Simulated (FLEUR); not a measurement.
# Magnetic state of EuAl2Si2 from several starts, part 2 of 3

Aim: find out whether EuAl2Si2 carries moments, and which collinear order costs least.

FLEUR MaX-R8.1; PBE with U = 6 eV on Eu f; all-electron FLAPW, Dirac cores, scalar-relativistic bands.

So far. Step 2 (Run 1 (ferro +)): After 19 cycles the largest moment stands at 6.94 μB.

### 3. Order 2, typed as antiferro q=(0,1/2,0) +-

An opposed order shows whether neighbours prefer unlike signs.

This order needs a doubled cell of 10 atoms. The mesh is halved along the doubled vector, so that both cells sample the same points. The k list default-1 (kpts.xml, not shown) is a Γ-centred 8×4×4 mesh.

Contents of inp.xml:

```
<?xml version="1.0" encoding="UTF-8" standalone="no"?>
<fleurInput fleurInputVersion="0.39">
   <comment>
      EuAl2Si2
   </comment>
   <calculationSetup>
      <cutoffs Kmax="3.6" Gmax="10.8" GmaxXC="10.8" numbands="0"/>
      <scfLoop itmax="120" minDistance="0.0001" maxIterBroyd="15" imix="Anderson" alpha="0.05" precondParam="0.0" spinf="2.0" sdNocoIR="T"/>
      <coreElectrons ctail="T" frcor="F" kcrel="0" coretail_lmax="0"/>
      <xcFunctional name="pbe" relativisticCorrections="F"/>
      <magnetism jspins="2"/>
      <soc l_soc="F" theta="0.0" phi="0.0" spav="F"/>
      <expertModes spex="0" secvar="F"/>
      <geometryOptimization l_f="F" forcealpha="1.0" forcemix="BFGS" epsdisp="0.00001" epsforce="0.00001"/>
      <ldaU l_linMix="F" mixParam="0.05" spinf="1.0"/>
   </calculationSetup>
   <cell>
      <bzIntegration valenceElectrons="62.0" mode="hist" fermiSmearingEnergy="0.00183747">
         <kPointListSelection listName="default-1"/>
         <xi:include xmlns:xi="http://www.w3.org/2001/XInclude" href="kpts.xml"> </xi:include>
      </bzIntegration>
      <xi:include xmlns:xi="http://www.w3.org/2001/XInclude" href="sym.xml"> </xi:include>
      <bulkLattice scale="1.0">
         <bravaisMatrix>
            <row-1>    7.9009449269526000     0.0000000000000000     0.0000000000000000</row-1>
            <row-2>   -7.9009449269526000    13.6848380411995372     0.0000000000000000</row-2>
            <row-3>    0.0000000000000000     0.0000000000000000    13.7175219384713998</row-3>
         </bravaisMatrix>
      </bulkLattice>
   </cell>
   <atomSpecies>
      <species name="Europium (7.001" element="Eu" atomicNumber="63">
         <mtSphere radius="2.8" gridPoints="925" logIncrement="0.014"/>
         <atomicCutoffs lmax="10" lnonsphr="8"/>
         <electronConfig flipSpins="F">
            <coreConfig>(1s1/2) (2s1/2) (2p1/2) (2p3/2) (3s1/2) (3p1/2) (3p3/2) (4s1/2) (3d3/2) (3d5/2) (4p1/2) (4p3/2) (4d3/2) (4d5/2)</coreConfig>
            <valenceConfig>(5s1/2) (5p1/2) (5p3/2) (6s1/2) (4f5/2) (4f7/2)</valenceConfig>
            <stateOccupation state="(4f5/2)" spinUp="3.0" spinDown="0.0"/>
            <stateOccupation state="(4f7/2)" spinUp="4.0" spinDown="0.0"/>
         </electronConfig>
         <energyParameters s="6" p="6" d="5" f="4"/>
         <ldaU l="3" U="6.0" J="0.0" l_amf="F"/>
         <lo type="SCLO" l="0" n="5" eDeriv="0"/>
         <lo type="SCLO" l="1" n="5" eDeriv="0"/>
      </species>
      <species name="Europium (-7.001" element="Eu" atomicNumber="63">
         <mtSphere radius="2.8" gridPoints="925" logIncrement="0.014"/>
         <atomicCutoffs lmax="10" lnonsphr="8"/>
         <electronConfig flipSpins="F">
            <coreConfig>(1s1/2) (2s1/2) (2p1/2) (2p3/2) (3s1/2) (3p1/2) (3p3/2) (4s1/2) (3d3/2) (3d5/2) (4p1/2) (4p3/2) (4d3/2) (4d5/2)</coreConfig>
            <valenceConfig>(5s1/2) (5p1/2) (5p3/2) (6s1/2) (4f5/2) (4f7/2)</valenceConfig>
            <stateOccupation state="(4f5/2)" spinUp="0.0" spinDown="3.0"/>
            <stateOccupation state="(4f7/2)" spinUp="0.0" spinDown="4.0"/>
         </electronConfig>
         <energyParameters s="6" p="6" d="5" f="4"/>
         <ldaU l="3" U="6.0" J="0.0" l_amf="F"/>
         <lo type="SCLO" l="0" n="5" eDeriv="0"/>
         <lo type="SCLO" l="1" n="5" eDeriv="0"/>
      </species>
      <species name="Aluminum (Al)" element="Al" atomicNumber="13">
         <mtSphere radius="2.34" gridPoints="773" logIncrement="0.015"/>
         <atomicCutoffs lmax="8" lnonsphr="6"/>
         <electronConfig flipSpins="F">
            <coreConfig>(1s1/2) (2s1/2) (2p1/2) (2p3/2)</coreConfig>
            <valenceConfig>(3s1/2) (3p1/2) (3p3/2)</valenceConfig>
            <stateOccupation state="(3p1/2)" spinUp="0.166667" spinDown="0.166667"/>
            <stateOccupation state="(3p3/2)" spinUp="0.333333" spinDown="0.333333"/>
         </electronConfig>
         <energyParameters s="3" p="3" d="3" f="4"/>
      </species>
      <species name="Silicon (Si)" element="Si" atomicNumber="14">
         <mtSphere radius="2.34" gridPoints="773" logIncrement="0.015"/>
         <atomicCutoffs lmax="8" lnonsphr="6"/>
         <electronConfig flipSpins="F">
            <coreConfig>(1s1/2) (2s1/2) (2p1/2) (2p3/2)</coreConfig>
            <valenceConfig>(3s1/2) (3p1/2) (3p3/2)</valenceConfig>
            <stateOccupation state="(3p1/2)" spinUp="0.333333" spinDown="0.333333"/>
            <stateOccupation state="(3p3/2)" spinUp="0.666667" spinDown="0.666667"/>
         </electronConfig>
         <energyParameters s="3" p="3" d="3" f="4"/>
      </species>
   </atomSpecies>
   <atomGroups>
      <atomGroup species="Europium (7.001">
         <relPos label="                   1">.0000000000 .0000000000 .0000000000</relPos>
         <force calculate="T" relaxXYZ="TTT"/>
      </atomGroup>
      <atomGroup species="Europium (-7.001">
         <relPos label="                   2">.0000000000 1.000/2.000 .0000000000</relPos>
         <force calculate="T" relaxXYZ="TTT"/>
      </atomGroup>
      <atomGroup species="Aluminum (Al)">
         <relPos label="                   3">1.000/3.000 1.000/3.000 -.3702000000</relPos>
         <relPos label="                   6">-1.000/3.000 -1.000/3.000 .3702000000</relPos>
         <force calculate="T" relaxXYZ="TTT"/>
      </atomGroup>
      <atomGroup species="Aluminum (Al)">
         <relPos label="                   4">1.000/3.000 -1.000/6.000 -.3702000000</relPos>
         <relPos label="                   5">-1.000/3.000 1.000/6.000 .3702000000</relPos>
         <force calculate="T" relaxXYZ="TTT"/>
      </atomGroup>
      <atomGroup species="Silicon (Si)">
         <relPos label="                   7">1.000/3.000 1.000/3.000 .2617000000</relPos>
         <relPos label="                  10">-1.000/3.000 -1.000/3.000 -.2617000000</relPos>
         <force calculate="T" relaxXYZ="TTT"/>
      </atomGroup>
      <atomGroup species="Silicon (Si)">
         <relPos label="                   8">1.000/3.000 -1.000/6.000 .2617000000</relPos>
         <relPos label="                   9">-1.000/3.000 1.000/6.000 -.2617000000</relPos>
         <force calculate="T" relaxXYZ="TTT"/>
      </atomGroup>
   </atomGroups>
   <output dos="F" band="F" slice="F">
      <bandDOS minEnergy="-.5*Htr" maxEnergy="0.5*Htr" sigma="0.015" storeEVData="T"/>
      <plotting iplot="0" polar="F">
         <plot TwoD="T" vec1="  1.0  0.0  0.0" vec2="  0.0  1.0  0.0" vec3="  0.0  0.0  1.0" zero="  0.0  0.0  0.0" file="plot"/>
      </plotting>
      <moessbauerParams electricFieldGradient="F" isomerShift="F" coreHyperfine="F" valenceHyperfine="F"/>
   </output>
</fleurInput>
```

Contents of crystal.txt:

```
EuAl2Si2
&input film=F cartesian=F /
4.18100000000  0.00000000000  0.00000000000
-4.18100000000  7.24170442640  0.00000000000
0.00000000000  0.00000000000  7.25900000000
1.8897261246
1.0 1.0 1.0

10
63 0.00000000000  0.00000000000  0.00000000000 : 7.001
63 0.00000000000  0.50000000000  0.00000000000 : -7.001
13 0.33333333340  0.33333333340  0.62980000000
13 0.33333333335  0.83333333335  0.62980000000
13 0.66666666665  0.16666666665  0.37020000000
13 0.66666666660  0.66666666660  0.37020000000
14 0.33333333340  0.33333333340  0.26170000000
14 0.33333333335  0.83333333335  0.26170000000
14 0.66666666665  0.16666666665  0.73830000000
14 0.66666666660  0.66666666660  0.73830000000

&kpt div1=8 div2=4 div3=4 gamma=T /
```

Command:

```console
OMP_NUM_THREADS=1 inpgen -f crystal.txt > inpgen.log  # inp.xml is then edited as shown
OMP_NUM_THREADS=1 mpirun -n 4 fleur_MPI > fleur.log
```

The program printed:

```text
[banner, memory and clock lines left out]
Welcome to FLEUR        (www.flapw.de)
      MaX-Release 8.1          (www.max-centre.eu)

 ========== k-point set info ==========
 Selected k-point list: default-1
 k-point list type: mesh
 8 x 4 x 4
 Number of k points: 68

 ------------Calculation Setup---------------------------
 Number of PE/node        :            4
 Number of OMP-threads    :            1
 k-points in parallel     :            4
 pe's per k-point         :            1
 No of k-point loops      :           17
 Eigenvalue solver        :       lapack
 Number of basis functions:         1252
 Approximate size of matrices (H+S) per k-point:         0.023 GB
 Iteration:     1   Distance:       6.76956492 me/bohr^3
 Iteration:     2   Distance:       5.85819716 me/bohr^3
 Iteration:     3   Distance:       4.25987468 me/bohr^3
 Iteration:     4   Distance:       2.89714405 me/bohr^3
 Iteration:     5   Distance:       1.40583073 me/bohr^3
 Iteration:     6   Distance:       1.25960640 me/bohr^3
 Iteration:     7   Distance:       0.34049543 me/bohr^3
 Iteration:     8   Distance:       0.21764845 me/bohr^3
 Iteration:     9   Distance:       0.13921753 me/bohr^3
 Iteration:    10   Distance:       0.02177647 me/bohr^3
 Iteration:    11   Distance:       0.02154003 me/bohr^3
 Iteration:    12   Distance:       0.00654756 me/bohr^3
 Iteration:    13   Distance:       0.00563917 me/bohr^3
 Iteration:    14   Distance:       0.00148564 me/bohr^3
 Iteration:    15   Distance:       0.00036895 me/bohr^3
 Iteration:    16   Distance:       0.00034403 me/bohr^3
 Iteration:    17   Distance:       0.00016315 me/bohr^3
 Iteration:    18   Distance:       0.00009787 me/bohr^3

 ********************************************************************
 Run finished successfully
 Stop message:
   all done
 ********************************************************************

--- out.xml (last complete iteration) ---
<iteration numberForCurrentRun="   18" overallNumber="   18">
         [... left out ...]
         <bandgap value="0.0060066499" units="eV"/>
         <sumValenceSingleParticleEnergies value="-4.3085200028" units="Htr"/>
         <FermiEnergy value="0.2376416581" units="Htr"/>
         <valenceDensity>
            <mtCharges spin="1">
               <mtCharge atomType="1" total="11.0812584" s="1.0509039" p="2.9356654" d="0.2401223" f="6.8528912"/>
               <mtCharge atomType="2" total="4.1387160" s="1.0396571" p="2.9027123" d="0.1800182" f="0.0146994"/>
               <mtCharge atomType="3" total="0.7207778" s="0.3245362" p="0.3394607" d="0.0515366" f="0.0044071"/>
               <mtCharge atomType="4" total="0.7227044" s="0.3244561" p="0.3414344" d="0.0515861" f="0.0043944"/>
               <mtCharge atomType="5" total="1.3129544" s="0.5410788" p="0.7421968" d="0.0272404" f="0.0019924"/>
               <mtCharge atomType="6" total="1.3117712" s="0.5385165" p="0.7423968" d="0.0282882" f="0.0020964"/>
            </mtCharges>
            <mtCharges spin="2">
               <mtCharge atomType="1" total="4.1387160" s="1.0396571" p="2.9027123" d="0.1800182" f="0.0146994"/>
               <mtCharge atomType="2" total="11.0812584" s="1.0509039" p="2.9356654" d="0.2401223" f="6.8528912"/>
               <mtCharge atomType="3" total="0.7227044" s="0.3244561" p="0.3414344" d="0.0515861" f="0.0043944"/>
               <mtCharge atomType="4" total="0.7207778" s="0.3245362" p="0.3394607" d="0.0515366" f="0.0044071"/>
               <mtCharge atomType="5" total="1.3117712" s="0.5385165" p="0.7423968" d="0.0282882" f="0.0020964"/>
               <mtCharge atomType="6" total="1.3129544" s="0.5410788" p="0.7421968" d="0.0272404" f="0.0019924"/>
            </mtCharges>
            <spinDependentCharge spin="1" total="31.0000000" interstitial="7.6436101" mtSpheres="23.3563899"/>
            <spinDependentCharge spin="2" total="31.0000000" interstitial="7.6436101" mtSpheres="23.3563899"/>
            <totalCharge value="62.0000000000"/>
         </valenceDensity>
         [... left out ...]
         <magneticMomentsInMTSpheres units="muBohr">
            <globalMagMoment atomType="1" vec="0.00000   0.00000   6.94254"/>
            <localMagMoment atomType="1" vec="0.00000   0.00000   6.94254"/>
            <globalMagMoment atomType="2" vec="0.00000   0.00000  -6.94254"/>
            <localMagMoment atomType="2" vec="0.00000   0.00000  -6.94254"/>
            <globalMagMoment atomType="3" vec="0.00000   0.00000  -0.00193"/>
            <localMagMoment atomType="3" vec="0.00000   0.00000  -0.00193"/>
            <globalMagMoment atomType="4" vec="0.00000   0.00000   0.00193"/>
            <localMagMoment atomType="4" vec="0.00000   0.00000   0.00193"/>
            <globalMagMoment atomType="5" vec="0.00000   0.00000   0.00118"/>
            <localMagMoment atomType="5" vec="0.00000   0.00000   0.00118"/>
            <globalMagMoment atomType="6" vec="0.00000   0.00000  -0.00118"/>
            <localMagMoment atomType="6" vec="0.00000   0.00000  -0.00118"/>
         </magneticMomentsInMTSpheres>
         [... left out ...]
         <totalEnergy value="   -23836.4942786937" units="Htr">
            <sumOfEigenvalues value="   -14502.8964054334">
               <coreElectrons value="-14498.5878854306"/>
               <valenceElectrons value="-4.3085200028"/>
            </sumOfEigenvalues>
            <densityCoulombPotentialIntegral value="-39399.5957737882"/>
            <densityEffectivePotentialIntegral value="-40240.7584168000"/>
            <chargeDenXCDenIntegral value="-645.5071224432"/>
            <FockExchangeEnergyValence value="0.0000000000"/>
            <FockExchangeEnergyCore value="0.0000000000"/>
         [... left out ...]
            <dftUCorrection value="-1.4792984194"/>
            <tkbTimesEntropy value="0.0006922423"/>
            <freeEnergy value="-23836.4949709360"/>
            <extrapolationTo0K value="-23836.4946248149"/>
         </totalEnergy>
         [... left out ...]
         <ldaUDensityMatrixConvergence>
            <distance spin="1" distance="0.000004"/>
            <distance spin="2" distance="0.000004"/>
         </ldaUDensityMatrixConvergence>
         <densityConvergence units="me/bohr^3">
            <chargeDensity spin="1" distance="0.0000641194"/>
            <chargeDensity spin="2" distance="0.0000641194"/>
            <overallChargeDensity distance="0.0000978714"/>
            <spinDensity distance="0.0000828636"/>
         </densityConvergence>
      </iteration>
```

It took 6.1 min on 4 MPI ranks of Intel Xeon 6975P-C (Granite Rapids), shared host; peak memory 1.2 GiB.

Spin moment in the muffin-tin sphere by atom:

```
atom  spin moment in the muffin-tin sphere (μB)
 Eu1                                       6.94
 Eu2                                      -6.94
 Al3                                       0.00
 Al4                                       0.00
 Al5                                       0.00
 Al6                                       0.00
 Si7                                       0.00
 Si8                                       0.00
 Si9                                       0.00
Si10                                       0.00
```

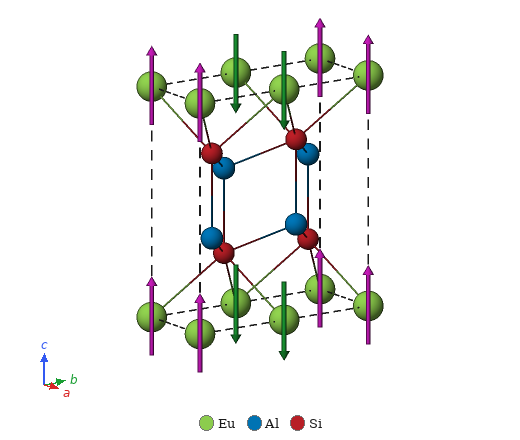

Spin moment in the muffin-tin sphere as arrows, the longest 6.94 μB. Up and down stand for the sign. Arrows give size and sign along the axis of quantisation, drawn up and down the page. The two directions have two colours. Bonds to atoms that aren't drawn are left out. Some periodic images of atoms are drawn too.

This step gave:

| Item | Value |
| --- | --- |
| free energy | -648624.0714 eV |
| program's band gap on this mesh (in a metal only a level spacing) | 0.006007 eV |
| magnetization | 0 μB |
| final state | antiferromagnetic |

It lies 2.65 meV a seeded atom over the first start, and its largest moment is 6.94 μB against 6.94 μB.

(Continued in part 3 of 3.)

[Logs and program files are shortened in this print: banners, set-up blocks, solver, clock and traceback lines can be left out without a mark of their own.]

[Logs are printed without paths, hosts, clocks, repeated set-up lines and the standing remarks that a program may print on its own settings, such as how far it seeks lower states.]

[Hosts, paths, dates, database ids (printed as entryN), source tags and the programs' standing remarks are cut or masked in the printed files.]

[Where a cell is said to come from a database of computed structures, the database is the Materials Project.]
